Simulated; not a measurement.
# BeCl: from a guess to a relaxed structure

The task: take a trial cell of BeCl to zero force and stress.

Method: DFT PBE, scalar-relativistic, plane waves, PAW.

## 1. The starting structure

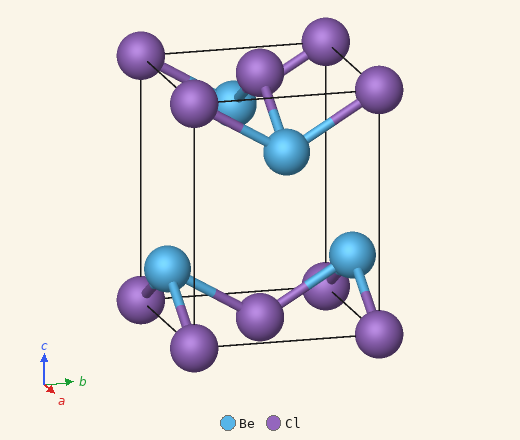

Start, viewed slightly off an axis; beryllium blue, chlorine purple. Atoms on the faces are drawn again on the opposite ones.

As a file:

```cif
data_structure
_symmetry_space_group_name_H-M 'P4/nmm:1'
_symmetry_Int_Tables_number 129
_cell_length_a 3.8588
_cell_length_b 3.8588
_cell_length_c 5.0748
_cell_angle_alpha 90.000
_cell_angle_beta 90.000
_cell_angle_gamma 90.000
_cell_volume 75.57
loop_
_atom_site_label
_atom_site_type_symbol
_atom_site_symmetry_multiplicity
_atom_site_Wyckoff_symbol
_atom_site_fract_x
_atom_site_fract_y
_atom_site_fract_z
_atom_site_occupancy
Be1 Be 2 c 0.50000 0.00000 0.22597 1
Cl1 Cl 2 a 0.50000 0.50000 0.00000 1
```

The cell is invented: species swapped into a database cell of PbO (P4/nmm, No. 129), with Be on the Pb sites and Cl on the O sites. The dimensions are guesses.

## 2. The guess as it stands, on a coarse mesh

input.yaml reads:

```yaml
crystal:
  lattice:
    - [3.858814, 0.0, 0.0]
    - [0.0, 3.858814, 0.0]
    - [0.0, 0.0, 5.07477922]
  atoms:
    - { symbol: Be, position: [0.5, 0.0, 0.22597478] }
    - { symbol: Be, position: [0.0, 0.5, 0.77402522] }
    - { symbol: Cl, position: [0.5, 0.5, 0.0] }
    - { symbol: Cl, position: [0.0, 0.0, 0.0] }
basis:
  ecutwfc: 420
kpoints:
  mp_grid: { grid: [4, 4, 4] }
hamiltonian:
  xc: pbe
scf:
  occupations: { method: gaussian, width: 0.1 }
  lower_state_search: "off"
output:
  forces: true
  stress: true
  eigenvalues: true
```

The run is started by

```console
$ dft run input.yaml --threads 1 --pin off --max-ram 2560MiB --backend cpu --events-out ev --progress --plain --runs-dir out
```

Standard output, shortened:

```text
[...]
SCF converged after 7 iterations
Free energy (F): -2342.110756 eV
[...]
E sigma→0 (E₀):  -2342.093429 eV
Entropy (-TS):   -0.034656 eV (-8.664 meV/atom)
Fermi energy:    5.362486 eV
[...]
--- Forces (eV/Å), atoms counted from 1 ---
  atom   1  Be     0.00000000     0.00000000    -0.10435543
  atom   2  Be     0.00000000     0.00000000     0.10435543
  atom   3  Cl     0.00000000     0.00000000     0.00000000
  atom   4  Cl     0.00000000     0.00000000    -0.00000000
[...]
--- Stress (GPa, compression-positive) ---
       13.738065       0.000000       0.000000
        0.000000      13.738065       0.000000
        0.000000       0.000000      -5.454180
  P = ⅓ Tr σ = 7.3407 GPa (73.407 kbar)
--- Band table (eV; the first three rows and the last of 18) ---
  k-point 0: bands = ["-14.5944", "-11.2189", "-3.4014", "-3.4014", "-2.8665", "0.4283", "1.4472", "1.4472", "2.6656", "4.8749", "8.1186", "8.1186", "8.7637"]
[...]
```

Wall time 1.3 s (1 thread of Arm Neoverse V1, shared host); peak memory 0.29 GiB.

The probe gives pressure 7.3 GPa, largest force 0.10 eV/Å, gap on this mesh none (metal). A cheap, loose relaxation comes first.

## 3. A loose first relaxation

Edit input.yaml of step 2 so:

```diff
@@ -23 +23,6 @@
   eigenvalues: true
+relax:
+  adjacent_minimum: "off"
+  f_tol: 0.04
+  max_steps: 70
+  cell: { stress_tol: 0.4 }
```

The run is started by

```console
$ dft run input.yaml --threads 1 --pin off --max-ram 2560MiB --backend cpu --events-out ev --progress --plain --runs-dir out
```

Standard output:

```text
Warning: RAYON_NUM_THREADS=1 ignored (pool sized by the plan → 1); use --threads N
Engine: dft, aarch64-unknown-linux-gnu
Pseudopotentials: kind: paw
Pseudopotential: Be, paw, valence charge 2, recommended cutoff 420 eV (normal), Be.paw
Pseudopotential: Cl, paw, valence charge 7, recommended cutoff 420 eV (normal), Cl.paw
Functional definition: PBE
  parameter kappa = 0.804
  parameter beta = 0.06672455060314922
  exchange = pbe_x(kappa = kappa, mu = beta*pi^2/3)
  correlation = pbe_c(beta = beta)
Crystal: 4 atoms, lattice volume = 75.566 Å³
Basis set: ecut = 420 eV, 1513 PW (Γ), exchange–correlation on 54×54×72 points (8 copies of the dense FFT grid, shifted against one another)
Bands: 13, of which v1, the nominal top of the filled ones, is band 9 counted from 1 (8 counted from 0)
Symmetry: 16 space group operations
Space group: P4/nmm (ITA 129), of the structure as read, at distance tolerance 4.2e-5 Å
k-points: 18 of 64
Non-local potential: Be, projectors of the file, l = 0: 2, l = 1: 2, l = 2: 1
Non-local potential: Cl, projectors of the file, l = 0: 2, l = 1: 2, l = 2: 2
PAW form: soft (Blöchl's): semilocal exchange-correlation on the pseudo side does not see the compensation charge
PAW one-centre angular grid: Be, 110 points (default); XC on 64 Gauss nodes
PAW one-centre angular grid: Cl, 110 points (default); XC on 64 Gauss nodes
Initial density: superposition of atomic densities (neutral atoms: chi_scale 0, normalization atom), corrected by the library's trained network
Initial wavefunctions: pseudopotential atomic-orbital guess
Functional: x = pbe(κ = 0.804, μ = 0.2195149727645171), c = pbe(β = 0.06672455060314922)
SCF iter   1: F=—  HF=-2342.114487 eV  |F-HF|=—  |Δ(HF+E_count)|=         —  Δρ=4.42e-3  dr2=2.68e-2  ethr=1.77e-3  ⟨swp⟩=5.7  Hψ=1488  notcnv=0
preconditioner: auto → Kerker (q_TF=auto, 2.148 Å⁻¹)  [metal: Δε(μ)=0.035 eV  Ē_g=8.272 eV  σ=0.100 eV  W_gap=0.20  n_scr=14 (ndim 8)  ℏωp=16.0 eV  f_vac=0.000  D(μ)=6.79/eV (n_scr^D=82)]
SCF iter   2: F=—  HF=-2342.111360 eV  |F-HF|=—  |Δ(HF+E_count)|=   3.13e-3  Δρ=2.74e-3  dr2=1.13e-2  ethr=1.49e-4  ⟨swp⟩=1.0  Hψ=378  notcnv=0
SCF iter   3: F=—  HF=-2342.110877 eV  |F-HF|=—  |Δ(HF+E_count)|=   4.83e-4  Δρ=9.31e-4  dr2=8.37e-4  ethr=6.26e-5  ⟨swp⟩=2.7  Hψ=391  notcnv=0
SCF iter   4: F=—  HF=-2342.110861 eV  |F-HF|=—  |Δ(HF+E_count)|=   1.68e-5  Δρ=4.59e-4  dr2=3.08e-4  ethr=4.65e-6  ⟨swp⟩=2.0  Hψ=375  notcnv=0
SCF iter   5: F=—  HF=-2342.110776 eV  |F-HF|=—  |Δ(HF+E_count)|=   8.48e-5  Δρ=1.09e-4  dr2=2.47e-5  ethr=1.71e-6  ⟨swp⟩=2.4  Hψ=383  notcnv=0
SCF iter   6: F=—  HF=-2342.110756 eV  |F-HF|=—  |Δ(HF+E_count)|=   1.97e-5  Δρ=2.86e-5  dr2=1.15e-6  ethr=1.37e-7  ⟨swp⟩=2.4  Hψ=360  notcnv=0
SCF iter   7: F=-2342.110756 eV  HF=-2342.110756 eV  |F-HF|=3.38e-8  |Δ(HF+E_count)|=   1.96e-7  Δρ=6.17e-6  dr2=3.29e-8  ethr=5.56e-10  ⟨swp⟩=3.7  Hψ=1068  notcnv=0
SCF 1 converged in 7 iterations: F = -2342.110756 eV  dr2 = 3.29e-8
relax step   1: F+E_penalty+E_count = -2342.11075637 eV  Δ(F+E_penalty+E_count) = +0.000e0 eV  max|allowed force component| = 1.044e-1 eV/Å  Δτ_max = 0.0000 Å  P = +7.341 GPa  Ω = 75.566 Å³  (7 SCF iters, dr2 threshold 1.00e-7 eV, accepted)
Crystal: 4 atoms, lattice volume = 79.852 Å³
Basis set: ecut = 420 eV, 1569 PW (Γ), exchange–correlation on 54×54×72 points (8 copies of the dense FFT grid, shifted against one another)
Initial density: handed on by an earlier stage of this run
Initial wavefunctions: those handed on with the density
iter 1 solved again at ethr=1.29e-4 eV; its pass at ethr=3.10e-3 eV (dr2=2.33e-2 eV) is discarded
SCF iter   1: F=—  HF=-2342.615106 eV  |F-HF|=—  |Δ(HF+E_count)|=         —  Δρ=5.30e-3  dr2=2.21e-2  ethr=1.29e-4  ⟨swp⟩=1.1  Hψ=1872  notcnv=0
preconditioner: auto → Kerker (q_TF=auto, 2.128 Å⁻¹)  [metal: Δε(μ)=0.017 eV  Ē_g=8.232 eV  σ=0.100 eV  W_gap=0.10  n_scr=14 (ndim 8)  ℏωp=15.5 eV  f_vac=0.000  D(μ)=6.99/eV (n_scr^D=82)]
SCF iter   2: F=—  HF=-2342.614413 eV  |F-HF|=—  |Δ(HF+E_count)|=   6.92e-4  Δρ=3.06e-3  dr2=7.55e-3  ethr=1.23e-4  ⟨swp⟩=1.0  Hψ=234  notcnv=0
SCF iter   3: F=—  HF=-2342.615804 eV  |F-HF|=—  |Δ(HF+E_count)|=   1.39e-3  Δρ=6.29e-4  dr2=4.01e-4  ethr=4.19e-5  ⟨swp⟩=2.7  Hψ=375  notcnv=0
SCF iter   4: F=—  HF=-2342.616129 eV  |F-HF|=—  |Δ(HF+E_count)|=   3.25e-4  Δρ=1.59e-4  dr2=2.18e-5  ethr=2.23e-6  ⟨swp⟩=2.4  Hψ=347  notcnv=0
SCF iter   5: F=—  HF=-2342.616166 eV  |F-HF|=—  |Δ(HF+E_count)|=   3.67e-5  Δρ=3.68e-5  dr2=2.35e-6  ethr=1.21e-7  ⟨swp⟩=2.3  Hψ=370  notcnv=0
SCF iter   6: F=-2342.616168 eV  HF=-2342.616168 eV  |F-HF|=5.57e-8  |Δ(HF+E_count)|=   2.03e-6  Δρ=8.53e-6  dr2=1.63e-7  ethr=2.22e-9  ⟨swp⟩=6.2  Hψ=1177  notcnv=0
SCF 2 converged in 6 iterations: F = -2342.616168 eV  dr2 = 1.63e-7
relax step   2: F+E_penalty+E_count = -2342.61616809 eV  Δ(F+E_penalty+E_count) = -5.054e-1 eV  max|allowed force component| = 3.328e-3 eV/Å  Δτ_max = 0.0587 Å  P = +1.925 GPa  Ω = 79.852 Å³  energy of the carried Pulay correction = -2.463e-4 eV  (6 SCF iters, dr2 threshold 4.00e-7 eV, accepted)
Crystal: 4 atoms, lattice volume = 78.833 Å³
Basis set: ecut = 420 eV, 1535 PW (Γ), exchange–correlation on 54×54×72 points (8 copies of the dense FFT grid, shifted against one another)
iter 1 solved again at ethr=2.09e-5 eV; its pass at ethr=3.10e-3 eV (dr2=3.76e-3 eV) is discarded
SCF iter   1: F=—  HF=-2342.763264 eV  |F-HF|=—  |Δ(HF+E_count)|=         —  Δρ=2.15e-3  dr2=3.20e-3  ethr=2.09e-5  ⟨swp⟩=1.7  Hψ=1849  notcnv=0
preconditioner: auto → Kerker (q_TF=auto, 2.133 Å⁻¹)  [metal: Δε(μ)=0.036 eV  Ē_g=8.192 eV  σ=0.100 eV  W_gap=0.20  n_scr=14 (ndim 8)  ℏωp=15.6 eV  f_vac=0.000  D(μ)=5.08/eV (n_scr^D=56)]
SCF iter   2: F=—  HF=-2342.763496 eV  |F-HF|=—  |Δ(HF+E_count)|=   2.32e-4  Δρ=1.29e-3  dr2=1.28e-3  ethr=1.78e-5  ⟨swp⟩=1.0  Hψ=234  notcnv=0
SCF iter   3: F=—  HF=-2342.763814 eV  |F-HF|=—  |Δ(HF+E_count)|=   3.18e-4  Δρ=2.07e-4  dr2=5.07e-5  ethr=7.09e-6  ⟨swp⟩=2.6  Hψ=374  notcnv=0
SCF iter   4: F=—  HF=-2342.763830 eV  |F-HF|=—  |Δ(HF+E_count)|=   1.63e-5  Δρ=6.92e-5  dr2=4.06e-6  ethr=2.82e-7  ⟨swp⟩=2.2  Hψ=316  notcnv=0
SCF iter   5: F=-2342.763835 eV  HF=-2342.763835 eV  |F-HF|=2.79e-7  |Δ(HF+E_count)|=   4.67e-6  Δρ=1.59e-5  dr2=2.84e-7  ethr=2.22e-9  ⟨swp⟩=3.8  Hψ=1100  notcnv=0
SCF 3 converged in 5 iterations: F = -2342.763835 eV  dr2 = 2.84e-7
relax step   3: F+E_penalty+E_count = -2342.76383544 eV  Δ(F+E_penalty+E_count) = -1.477e-1 eV  max|allowed force component| = 3.384e-2 eV/Å  Δτ_max = 0.0144 Å  P = +0.211 GPa  Ω = 78.833 Å³  energy of the carried Pulay correction = -1.890e-4 eV  (5 SCF iters, dr2 threshold 4.00e-7 eV, accepted)
[... from here on, the SCF cycles and remarks between the steps are left out ...]
relax step   4: F+E_penalty+E_count = -2342.83570377 eV  Δ(F+E_penalty+E_count) = -7.187e-2 eV  max|allowed force component| = 9.770e-3 eV/Å  Δτ_max = 0.0359 Å  P = -0.497 GPa  Ω = 76.129 Å³  energy of the carried Pulay correction = -3.314e-5 eV  (5 SCF iters, dr2 threshold 4.00e-7 eV, accepted)
relax step   5: F+E_penalty+E_count = -2342.86616384 eV  Δ(F+E_penalty+E_count) = -3.046e-2 eV  max|allowed force component| = 7.672e-2 eV/Å  Δτ_max = 0.0448 Å  P = -0.406 GPa  Ω = 72.437 Å³  energy of the carried Pulay correction = +1.888e-4 eV  (5 SCF iters, dr2 threshold 4.00e-7 eV, accepted)
relax step   6: F+E_penalty+E_count = -2342.87160536 eV  Δ(F+E_penalty+E_count) = -5.442e-3 eV  max|allowed force component| = 8.984e-2 eV/Å  Δτ_max = 0.0167 Å  P = -0.069 GPa  Ω = 71.396 Å³  energy of the carried Pulay correction = +2.534e-4 eV  (5 SCF iters, dr2 threshold 4.00e-7 eV, accepted)
relax step   7: F+E_penalty+E_count = -2342.93496055 eV  Δ(F+E_penalty+E_count) = -6.336e-2 eV  max|allowed force component| = 2.168e-1 eV/Å  Δτ_max = 0.1026 Å  P = +0.891 GPa  Ω = 67.114 Å³  energy of the carried Pulay correction = +5.292e-4 eV  (6 SCF iters, dr2 threshold 4.00e-7 eV, accepted)
relax step   8: F+E_penalty+E_count = -2343.05929702 eV  Δ(F+E_penalty+E_count) = -1.243e-1 eV  max|allowed force component| = 2.093e-1 eV/Å  Δτ_max = 0.0996 Å  P = +1.420 GPa  Ω = 63.486 Å³  energy of the carried Pulay correction = +7.761e-4 eV  (6 SCF iters, dr2 threshold 4.00e-7 eV, accepted)
relax step   9: F+E_penalty+E_count = -2343.21081451 eV  Δ(F+E_penalty+E_count) = -1.515e-1 eV  max|allowed force component| = 2.132e-1 eV/Å  Δτ_max = 0.0836 Å  P = +2.650 GPa  Ω = 59.978 Å³  energy of the carried Pulay correction = +1.028e-3 eV  (5 SCF iters, dr2 threshold 4.00e-7 eV, accepted)
relax step  10: F+E_penalty+E_count = -2343.35340522 eV  Δ(F+E_penalty+E_count) = -1.426e-1 eV  max|allowed force component| = 2.597e-1 eV/Å  Δτ_max = 0.0775 Å  P = +3.572 GPa  Ω = 56.599 Å³  energy of the carried Pulay correction = +1.282e-3 eV  (5 SCF iters, dr2 threshold 4.00e-7 eV, accepted)
relax step  11: F+E_penalty+E_count = -2343.46383321 eV  Δ(F+E_penalty+E_count) = -1.104e-1 eV  max|allowed force component| = 2.925e-1 eV/Å  Δτ_max = 0.1250 Å  P = +1.491 GPa  Ω = 58.956 Å³  energy of the carried Pulay correction = +1.103e-3 eV  (5 SCF iters, dr2 threshold 4.00e-7 eV, accepted)
relax step  12: F+E_penalty+E_count = -2343.39968320 eV  Δ(F+E_penalty+E_count) = +6.415e-2 eV  max|allowed force component| = 3.016e-1 eV/Å  Δτ_max = 0.0467 Å  P = -3.942 GPa  Ω = 67.607 Å³  energy of the carried Pulay correction = +4.966e-4 eV  (6 SCF iters, dr2 threshold 4.00e-7 eV, rejected (line search))
relax step  13: F+E_penalty+E_count = -2343.51150467 eV  Δ(F+E_penalty+E_count) = -4.767e-2 eV  max|allowed force component| = 2.102e-1 eV/Å  Δτ_max = 0.0942 Å  P = -0.362 GPa  Ω = 61.440 Å³  energy of the carried Pulay correction = +9.212e-4 eV  (6 SCF iters, accepted)
relax step  14: F+E_penalty+E_count = -2343.53316156 eV  Δ(F+E_penalty+E_count) = -2.166e-2 eV  max|allowed force component| = 1.498e-1 eV/Å  Δτ_max = 0.0973 Å  P = -0.091 GPa  Ω = 61.319 Å³  energy of the carried Pulay correction = +9.299e-4 eV  (4 SCF iters, dr2 threshold 4.00e-7 eV, accepted)
relax step  15: F+E_penalty+E_count = -2343.55344457 eV  Δ(F+E_penalty+E_count) = -2.028e-2 eV  max|allowed force component| = 8.117e-2 eV/Å  Δτ_max = 0.1500 Å  P = -0.077 GPa  Ω = 61.581 Å³  energy of the carried Pulay correction = +9.111e-4 eV  (4 SCF iters, dr2 threshold 4.00e-7 eV, accepted)
relax step  16: F+E_penalty+E_count = -2343.56469930 eV  Δ(F+E_penalty+E_count) = -1.125e-2 eV  max|allowed force component| = 2.961e-2 eV/Å  Δτ_max = 0.1777 Å  P = +0.049 GPa  Ω = 61.709 Å³  energy of the carried Pulay correction = +9.019e-4 eV  (5 SCF iters, dr2 threshold 4.00e-7 eV, accepted)
relax step  17: F+E_penalty+E_count = -2343.56713903 eV  Δ(F+E_penalty+E_count) = -2.440e-3 eV  max|allowed force component| = 9.606e-3 eV/Å  Δτ_max = 0.1088 Å  P = -0.130 GPa  Ω = 61.929 Å³  energy of the carried Pulay correction = +8.862e-4 eV  (6 SCF iters, accepted)
relax step  18: F+E_penalty+E_count = -2343.56749656 eV  Δ(F+E_penalty+E_count) = -3.575e-4 eV  max|allowed force component| = 2.940e-4 eV/Å  Δτ_max = 0.0484 Å  P = +0.044 GPa  Ω = 61.775 Å³  energy of the carried Pulay correction = +8.972e-4 eV  (6 SCF iters, accepted)
Basis set: ecut = 420 eV, 1195 PW (Γ), exchange–correlation on 64×64×48 points (8 copies of the dense FFT grid, shifted against one another)
Initial wavefunctions: pseudopotential atomic-orbital guess (no wavefunctions were taken with the density)
iter 1 solved again at ethr=3.56e-7 eV; its pass at ethr=3.10e-3 eV (dr2=6.42e-5 eV) is discarded
SCF iter   1: F=—  HF=-2343.572559 eV  |F-HF|=—  |Δ(HF+E_count)|=         —  Δρ=4.36e-4  dr2=1.36e-5  ethr=3.56e-7  ⟨swp⟩=3.1  Hψ=2060  notcnv=0
preconditioner: auto → none  [insulator: Δε(μ)=0.211 eV  Ē_g=11.387 eV  σ=0.100 eV  W_gap=0.80  n_scr=10 (ndim 8)  ℏωp=20.0 eV  f_vac=0.000  D(μ)=0.87/eV (n_scr^D=4)  ε∞_Penn≈4.1]
SCF iter   2: F=—  HF=-2343.572679 eV  |F-HF|=—  |Δ(HF+E_count)|=   1.20e-4  Δρ=2.19e-4  dr2=3.25e-6  ethr=7.55e-8  ⟨swp⟩=2.4  Hψ=385  notcnv=0
SCF iter   3: F=—  HF=-2343.572712 eV  |F-HF|=—  |Δ(HF+E_count)|=   3.28e-5  Δρ=8.56e-6  dr2=7.45e-9  ethr=1.81e-8  ⟨swp⟩=2.0  Hψ=381  notcnv=0
SCF iter   4: F=—  HF=-2343.572710 eV  |F-HF|=—  |Δ(HF+E_count)|=   1.67e-6  Δρ=1.08e-6  dr2=2.14e-10  ethr=1.42e-11  ⟨swp⟩=4.6  Hψ=844  notcnv=0
SCF iter   5: F=-2343.572710 eV  HF=-2343.572710 eV  |F-HF|=2.27e-12  |Δ(HF+E_count)|=  4.86e-10  Δρ=1.52e-7  dr2=8.95e-12  ethr=1.19e-12  ⟨swp⟩=2.0  Hψ=745  notcnv=0
SCF 19 converged in 5 iterations: F = -2343.572710 eV  dr2 = 8.95e-12
relax step  19: F+E_penalty+E_count = -2343.57270999 eV  Δ(F+E_penalty+E_count) = -5.213e-3 eV  max|allowed force component| = 2.927e-4 eV/Å  Δτ_max = 0.0000 Å  P = +0.145 GPa  Ω = 61.775 Å³  stress off target by 2.12e-1 GPa  SCF on the basis re-selected at this cell (its energy is not comparable with the rows above)  (5 SCF iters)
basis re-selected at this cell: Δ(F+E_penalty+E_count) = -5.213e-3 eV, ΔP = +0.101 GPa vs the last step (what re-selecting the basis moved, of the pressure what is left beyond the Pulay correction that the steps carried, after the strain that the cell walked since its last selection, with what the two solves' SCF thresholds leave and, on support functions, any second-order correction that the steps lacked; it is no measure of the basis error at this ecutwfc). The dense FFT grid was sized anew with the basis: this SCF ran on 32×32×24 points, the steps before it on 27×27×36, so part of this shift can come from that change (see relax.cell in the input reference). This SCF's stress stands 2.12e-1 GPa from its target on what of the cell is left free (relax.cell.stress_tol is 4.00e-1 GPa) and its largest allowed force component is 2.93e-4 eV/Å (relax.f_tol is 4.00e-2 eV/Å): within both
SCF converged after 5 iterations
Free energy (F): -2343.572710 eV
Harris-Foulkes:  -2343.572710 eV  (|F-HF|=2.27e-12)
Internal energy: -2343.568380 eV  (E = F + TS)
E sigma→0 (E₀):  -2343.570545 eV
Entropy (-TS):   -0.004330 eV (-1.083 meV/atom)
Fermi energy:    7.451441 eV
--- Per-component energies (eV) ---
  E_band       = -22.916291
  E_kinetic    = 357.943294
  E_local      = -448.943484  (includes V_loc(G=0)·N_el)
  E_nonlocal   = 66.144995
  E_hartree    = 140.006814
  E_xc         = -250.669045
  E_vxc        = -281.931486  (∫ρ·V_xc dr)
  E_paw        = -1437.141135  (= ΣΔE_a)
  E_vpaw       = 3.856530  (= ΣTr[D̂ρ^β])
  E_aug_tail   = 0.000179  (compensation charges beyond the density's cutoff)
  E_ewald      = -770.909997
  E_smearing   = -0.004330  (= −TS)
  E_closure    = 0.000000  (closes the sum)
  Σ components = -2343.572710   (vs F -2343.572710, Δ=0.00e0)
--- Forces (eV/Å), atoms counted from 1 ---
  atom   1  Be     0.00000000     0.00000000    -0.00029275
  atom   2  Be     0.00000000     0.00000000     0.00029275
  atom   3  Cl     0.00000000     0.00000000    -0.00000000
  atom   4  Cl     0.00000000     0.00000000     0.00000000
  max |Σ_I F_I| component: 0.00e0 eV/Å
--- Stress (GPa, compression-positive) ---
        0.211582       0.000000       0.000000
        0.000000       0.211582       0.000000
        0.000000       0.000000       0.013188
  P = ⅓ Tr σ = 0.1455 GPa (1.455 kbar)
--- Band table (eV; the first three rows and the last of 18) ---
  k-point 0: bands = ["-11.8221", "-10.3989", "-1.6572", "-1.6572", "1.2953", "1.2953", "3.1633", "4.1265", "4.7815", "5.7243", "11.0671", "12.6759", "14.3786"]
  k-point 1: bands = ["-11.4630", "-10.0976", "-1.2968", "-1.2968", "0.6991", "1.5423", "1.5423", "2.3724", "5.5120", "6.8355", "11.3018", "11.6741", "11.8495"]
  k-point 2: bands = ["-11.0445", "-9.7572", "-1.0191", "-0.8810", "-0.8810", "0.9616", "1.8123", "1.8123", "7.3876", "8.0879", "8.8820", "9.0226", "10.6461"]
  k-point 17: bands = ["-10.4511", "-10.4511", "-1.3339", "-1.3339", "0.2344", "0.2344", "2.7126", "2.7126", "5.6564", "5.6564", "10.2593", "10.2593", "10.6122"]
--- Relaxed structure (18 steps of the walk, 17 accepted, 1 SCFs on fresh bases) ---
  F+E_penalty+E_count = -2343.57270999 eV   max|allowed force component| = 2.927e-4 eV/Å   (the final SCF, on the basis selected at the relaxed cell)
  cell:  # Å, volume = 61.7749 Å³
    - [4.522973816474545, -1.582080433079584e-33, 0.0]
    - [-1.582080433079584e-33, 4.522973816474545, 0.0]
    - [0.0, 0.0, 3.019699936595152]
  atoms:
    - { symbol: Be, position: [0.49999999999999994, 9.918616461631374e-36, 0.0003273715632365346] }
    - { symbol: Be, position: [-1.4573298879743422e-35, 0.49999999999999994, 0.9996726284367633] }
    - { symbol: Cl, position: [0.49999999999999994, 0.49999999999999994, -1.3673292182959687e-18] }
    - { symbol: Cl, position: [2.1884318384631423e-35, -5.9706659289918684e-36, -1.3673292182959687e-18] }
```

Run time: 25 s. Hardware: 1 thread of Arm Neoverse V1, shared host; peak memory 0.31 GiB.

The steps of the relaxation:

```
step  E - E(step 1) (eV/cell)  largest force component (eV/Å)  pressure (GPa)  volume (Å³)
   1                   0.0000                          0.1044            7.34        75.57
   2                  -0.5054                          0.0033            1.93        79.85
   3                  -0.6531                          0.0338            0.21        78.83
   4                  -0.7249                          0.0098           -0.50        76.13
   5                  -0.7554                          0.0767           -0.41        72.44
   6                  -0.7608                          0.0898           -0.07        71.40
   7                  -0.8242                          0.2168            0.89        67.11
   8                  -0.9485                          0.2093            1.42        63.49
   9                  -1.1001                          0.2132            2.65        59.98
  10                  -1.2426                          0.2597            3.57        56.60
  11                  -1.3531                          0.2925            1.49        58.96
  12                  -1.2889                          0.3016           -3.94        67.61
  13                  -1.4007                          0.2102           -0.36        61.44
  14                  -1.4224                          0.1498           -0.09        61.32
  15                  -1.4427                          0.0812           -0.08        61.58
  16                  -1.4539                          0.0296            0.05        61.71
  17                  -1.4564                          0.0096           -0.13        61.93
  18                  -1.4567                          0.0003            0.04        61.77
  19                  -1.4620                          0.0003            0.15        61.77
```

Step 1 is the start. Step 19 repeats the geometry before it on a plane-wave basis chosen anew for that cell, so its energy need not be comparable with the rows above. Step 12 was tried and not accepted.

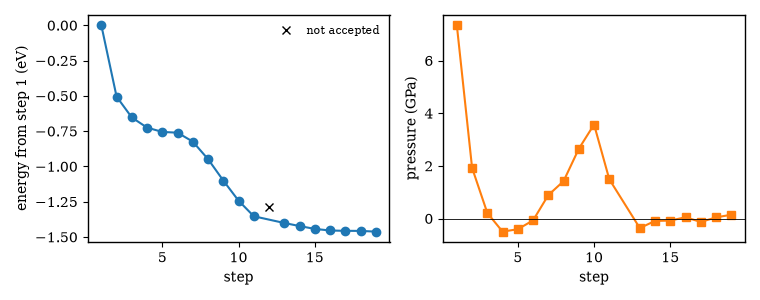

Energy and pressure along the relaxation.

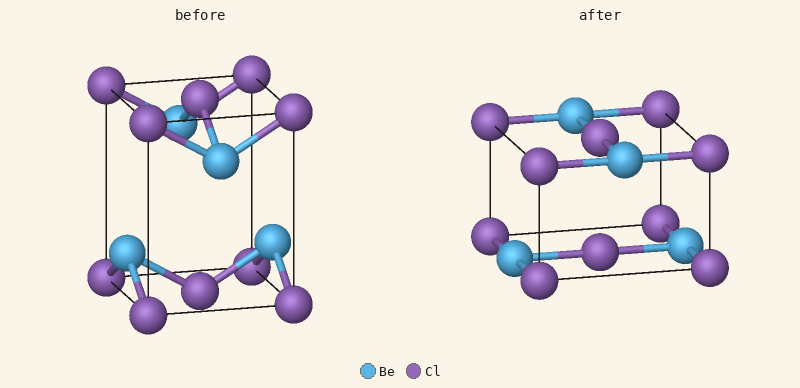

The structure before (left) and after (right) the relaxation, drawn at the same scale.

|  | before | after | change |
| --- | --- | --- | --- |
| a (Å) | 3.859 | 4.523 | +17.2 % |
| b (Å) | 3.859 | 4.523 | +17.2 % |
| c (Å) | 5.075 | 3.020 | -40.5 % |
| volume (Å³/atom) | 18.89 | 15.44 | -18.3 % |
| shortest distance (Å) | 2.244 | 2.261 | +0.8 % |
| space group (0.01 Å) | P4/nmm | P4/mmm | changed |

The run keeps the 16 symmetry operations of the start, so it could not have lowered the symmetry.

(Part 1 of 2 ends here.)
